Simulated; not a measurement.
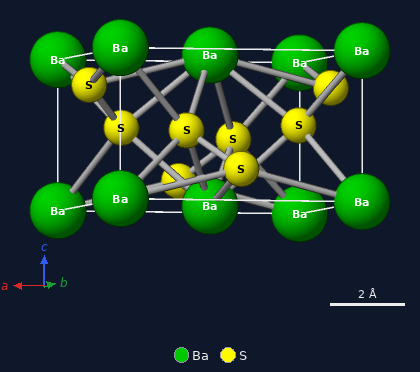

Fig. 1: The input geometry (ball-and-stick view of the cell of the calculation, seen at an oblique angle). An atom can appear more than once, as a periodic image.

# BaS₃: single-point calculation

System: BaS₃ (P-42₁m, 8 atoms in the cell).
Method: DFT, PBE, plane waves, PAW, no spin polarisation.

The structure derives from a Materials Project entry. The geometry comes from this level: PBE. It belongs to a series of runs on one base structure; here: volume -6%. Figures and captions count atoms from 1; the log counts them from 0 in places.

Input file:
```yaml
crystal:
  lattice:
    - [6.8153331957, 0.0, 0.0]
    - [0.0, 6.8153331957, 0.0]
    - [0.0, 0.0, 4.1281636054]
  atoms:
    - { symbol: Ba, position: [0.5, 0.5, 0.0] }
    - { symbol: Ba, position: [0.0, 0.0, 0.0] }
    - { symbol: S, position: [0.6797703043, 0.8202296957, 0.4728273977] }
    - { symbol: S, position: [0.8202296957, 0.3202296957, 0.5271726023] }
    - { symbol: S, position: [0.5, 0.0, 0.20683837] }
    - { symbol: S, position: [0.0, 0.5, 0.79316163] }
    - { symbol: S, position: [0.3202296957, 0.1797703043, 0.4728273977] }
    - { symbol: S, position: [0.1797703043, 0.6797703043, 0.5271726023] }
kpoints:
  mp_grid: { grid: [4, 4, 6] }
hamiltonian:
  xc: pbe
scf:
  occupations: { method: fixed }
  n_extra_bands: 6
output:
  forces: true
  stress: true
  eigenvalues: true
```

Run on 2 threads of Arm Neoverse V1, 24 GiB of memory available, shared host.

Command:
```bash
dft run input.yaml --threads 2 --pin off --max-ram 3686MiB --backend cpu --events-out ev --progress --plain --runs-dir out
```

What the program printed:
```
scf.n_extra_bands = 6 over 28 filled bands (N_el = 56.0): the run solves 34 bands
Engine: dft, aarch64-unknown-linux-gnu
Pseudopotentials: kind: paw
Pseudopotential: Ba, paw, valence charge 10, recommended cutoff 420 eV (normal), Ba.paw
Pseudopotential: S, paw, valence charge 6, recommended cutoff 420 eV (normal), S.paw
Functional definition: PBE
  parameter kappa = 0.804
  parameter beta = 0.06672455060314922
  exchange = pbe_x(kappa = kappa, mu = beta*pi^2/3)
  correlation = pbe_c(beta = beta)
Crystal: 8 atoms, lattice volume = 191.748 Å³
Basis set: ecut = 420 eV, 3753 PW (Γ), exchange–correlation on 96×96×60 points (8 copies of the dense FFT grid, shifted against one another)
Bands: 34, of which v1, the nominal top of the filled ones, is band 28 counted from 1 (27 counted from 0)
Symmetry: 8 space group operations
Space group: P-421m (ITA 113), of the structure as read, at distance tolerance 5.8e-5 Å
k-points: 24 of 96 (time reversal used)
Non-local potential: Ba, projectors of the file, l = 0: 3, l = 1: 2, l = 2: 2, l = 3: 2
Non-local potential: S, projectors of the file, l = 0: 2, l = 1: 2, l = 2: 2
PAW form: soft (Blöchl's): semilocal exchange-correlation on the pseudo side does not see the compensation charge
PAW one-centre angular grid: Ba, 194 points (default); XC on 64 Gauss nodes
PAW one-centre angular grid: S, 110 points (default); XC on 64 Gauss nodes
Initial density: superposition of atomic densities (neutral atoms: chi_scale 0, normalization atom), corrected by the library's trained network
Initial wavefunctions: pseudopotential atomic-orbital guess
Functional: x = pbe(κ = 0.804, μ = 0.2195149727645171), c = pbe(β = 0.06672455060314922)
SCF iter   1: F=—  HF=-17320.021517 eV  |F-HF|=—  |Δ(HF+E_count)|=         —  Δρ=1.98e-3  dr2=7.57e-3  ethr=1.77e-3  ⟨swp⟩=4.8  Hψ=3400  notcnv=0  defer=88
preconditioner: auto → Resta (q_TF=auto, 2.222 Å⁻¹)  ε∞=4.4  [insulator: Δε(μ)=1.464 eV  Ē_g=10.495 eV  n_scr=38 (ndim 8)  ℏωp=19.3 eV  f_vac=0.000  ε∞_Penn≈4.4]
SCF iter   2: F=—  HF=-17320.019876 eV  |F-HF|=—  |Δ(HF+E_count)|=   1.64e-3  Δρ=1.03e-3  dr2=1.53e-3  ethr=1.35e-5  ⟨swp⟩=2.2  Hψ=1339  notcnv=0  defer=96
SCF iter   3: F=—  HF=-17320.020895 eV  |F-HF|=—  |Δ(HF+E_count)|=   1.02e-3  Δρ=2.46e-4  dr2=9.54e-5  ethr=2.73e-6  ⟨swp⟩=2.9  Hψ=1457  notcnv=0  defer=96
SCF iter   4: F=—  HF=-17320.021019 eV  |F-HF|=—  |Δ(HF+E_count)|=   1.24e-4  Δρ=5.45e-5  dr2=6.44e-6  ethr=1.70e-7  ⟨swp⟩=2.3  Hψ=1238  notcnv=0  defer=87
SCF iter   5: F=—  HF=-17320.021027 eV  |F-HF|=—  |Δ(HF+E_count)|=   8.14e-6  Δρ=1.30e-5  dr2=4.03e-7  ethr=1.15e-8  ⟨swp⟩=2.3  Hψ=1296  notcnv=0  defer=89
SCF iter   6: F=-17320.021027 eV  HF=-17320.021027 eV  |F-HF|=6.45e-9  |Δ(HF+E_count)|=   3.85e-7  Δρ=2.55e-6  dr2=1.57e-8  ethr=1.79e-10  ⟨swp⟩=15.4  Hψ=5210  notcnv=0
SCF 1 converged in 6 iterations: F = -17320.021027 eV  dr2 = 1.57e-8
  greatest PAW one-centre occupation: 0.954 electrons in one spin orbital (limit 2), on the Ba atom at site 1 (counted from 0), in its partial waves of l = 0
```

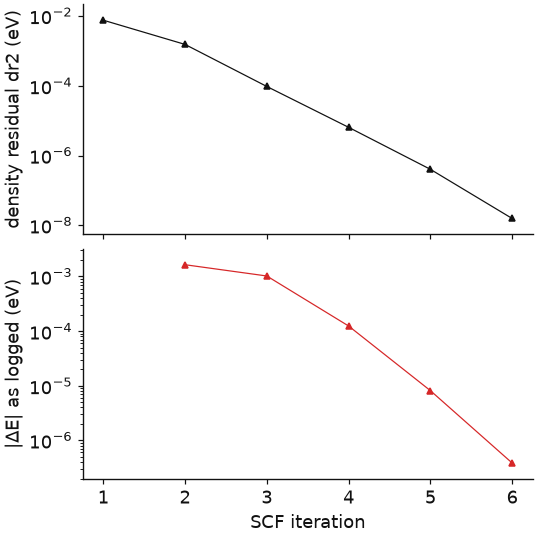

Fig. 2: Convergence of the self-consistent field: density residual dr2 and size of the energy change against the SCF iteration. The residual falls at every step.

```
SCF converged after 6 iterations
Free energy (F): -17320.021027 eV
Harris-Foulkes:  -17320.021027 eV  (|F-HF|=6.45e-9)
Internal energy: -17320.021027 eV  (E = F + TS)
E sigma→0 (E₀):  -17320.021027 eV
Fermi energy:    7.452326 eV
--- Per-component energies (eV) ---
  E_band       = -69.676525
  E_kinetic    = 985.541054
  E_local      = -1148.077219  (includes V_loc(G=0)·N_el)
  E_nonlocal   = 285.934275
  E_hartree    = 355.046198
  E_xc         = -923.144058
  E_vxc        = -801.636670  (∫ρ·V_xc dr)
  E_paw        = -14053.529803  (= ΣΔE_a)
  E_vpaw       = -101.529820  (= ΣTr[D̂ρ^β])
  E_aug_tail   = 0.000006  (compensation charges beyond the density's cutoff)
  E_ewald      = -2821.791481
  E_smearing   = -0.000000  (= −TS)
  E_closure    = 0.000000  (closes the sum)
  Σ components = -17320.021027   (vs F -17320.021027, Δ=0.00e0)
--- Forces (eV/Å), atoms counted from 1 ---
  atom   1  Ba    -0.00000000    -0.00000000     0.00000000
  atom   2  Ba    -0.00000000     0.00000000     0.00000000
  atom   3  S      0.29966338    -0.29966338     0.36212996
  atom   4  S     -0.29966338    -0.29966338    -0.36212996
  atom   5  S     -0.00000000     0.00000000    -0.62843785
  atom   6  S      0.00000000    -0.00000000     0.62843785
  atom   7  S     -0.29966338     0.29966338     0.36212996
  atom   8  S      0.29966338     0.29966338    -0.36212996
  max |Σ_I F_I| component: 1.11e-16 eV/Å
--- Stress (GPa, compression-positive) ---
        3.502979       0.000000       0.000000
        0.000000       3.502979      -0.000000
        0.000000      -0.000000       3.467712
  P = ⅓ Tr σ = 3.4912 GPa (34.912 kbar)
--- Band table (eV; the first three rows and the last of 24) ---
  k-point 0: bands = ["-19.3425", "-19.3238", "-8.4995", "-8.2301", "-6.1754", "-6.1754", "-4.6867", "-4.6867", "-4.3639", "-4.3305", "-3.8085", "-3.8085", "-2.2860", "-2.2339", "1.9252", "1.9252", "3.2045", "3.3455", "3.7738", "3.7738", "3.8123", "5.2068", "5.7612", "5.9581", "5.9581", "6.0626", "7.4523", "7.4523", "8.9237", "9.0079", "10.3618", "10.3618", "10.5439", "11.3571"]
  k-point 1: bands = ["-19.3314", "-19.3139", "-8.4811", "-8.1873", "-6.0586", "-6.0586", "-4.6557", "-4.6557", "-4.5591", "-4.5026", "-3.9478", "-3.9478", "-2.3367", "-2.1693", "1.8407", "1.8407", "2.6593", "3.2401", "3.6971", "3.6971", "4.1394", "5.6736", "5.7219", "5.8807", "5.8807", "6.1400", "7.2557", "7.2557", "8.9486", "9.3344", "10.6026", "10.6026", "10.8193", "11.5637"]
  k-point 2: bands = ["-19.3093", "-19.2938", "-8.4472", "-8.0980", "-5.7559", "-5.7559", "-4.8718", "-4.8188", "-4.5971", "-4.5971", "-4.2952", "-4.2952", "-2.4362", "-2.1703", "1.6893", "1.6893", "2.1352", "3.0873", "3.5433", "3.5433", "4.7851", "5.3726", "5.7348", "5.7348", "5.9122", "6.3081", "6.9762", "6.9762", "9.4721", "10.0268", "11.0176", "11.0176", "11.7550", "11.7658"]
  k-point 23: bands = ["-19.2906", "-19.2906", "-8.2404", "-8.2404", "-5.9590", "-5.9590", "-4.6895", "-4.6895", "-4.5133", "-4.5133", "-4.2137", "-4.2137", "-2.5504", "-2.5504", "1.5342", "1.5342", "2.6586", "2.6586", "3.6638", "3.6638", "4.7673", "4.7673", "5.1666", "5.1666", "6.1044", "6.1044", "7.0038", "7.0038", "9.8992", "9.8992", "10.7760", "10.7760", "12.1672", "12.1672"]
```

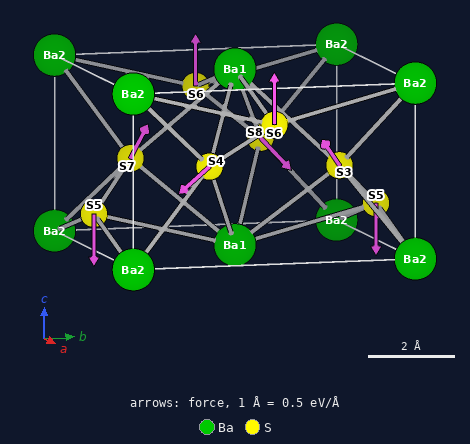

Fig. 3: Forces on the atoms as pink arrows (ball-and-stick view of the cell of the calculation, seen slightly off an axis; atoms are numbered from 1 in the order of the input). The largest act on S5, S6 (0.63 eV/Å); S3, S4, S7, S8 (0.56 eV/Å). The geometry is not a stationary point of this energy.

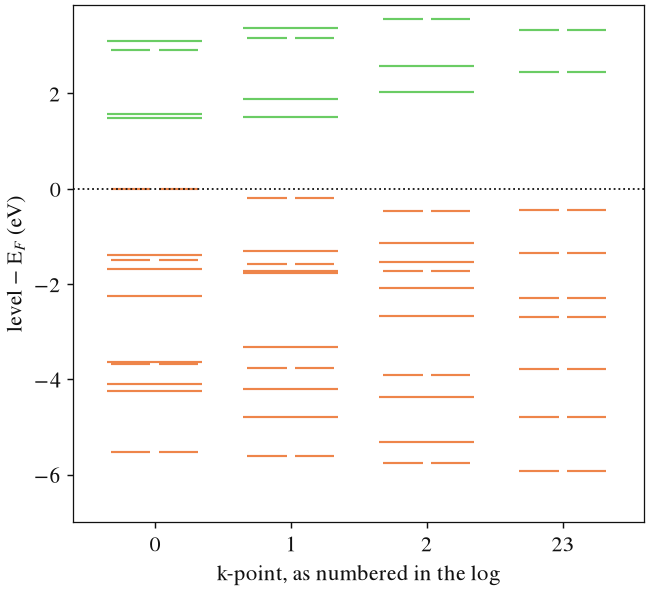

Fig. 4: Kohn–Sham levels near the Fermi level (dotted) at the few k-points that the log prints; levels within 0.02 eV of each other stand side by side. Among these points the highest filled and lowest empty levels are 1.47 eV apart, which is the gap on the mesh.

Results in brief:

- outcome: converged
- space group (tolerance 0.01 Å): P-42₁m (113)
- electrons treated: 56
- free energy: −17320.0210 eV
- Fermi energy: 7.452 eV
- gap on the k-point mesh: 1.47 eV
- pressure: 3.49 GPa
- largest force (length of the vector): 0.628 eV/Å
- wall time: 7.7 s (CPU time 15 s)
- peak memory: 0.44 GiB
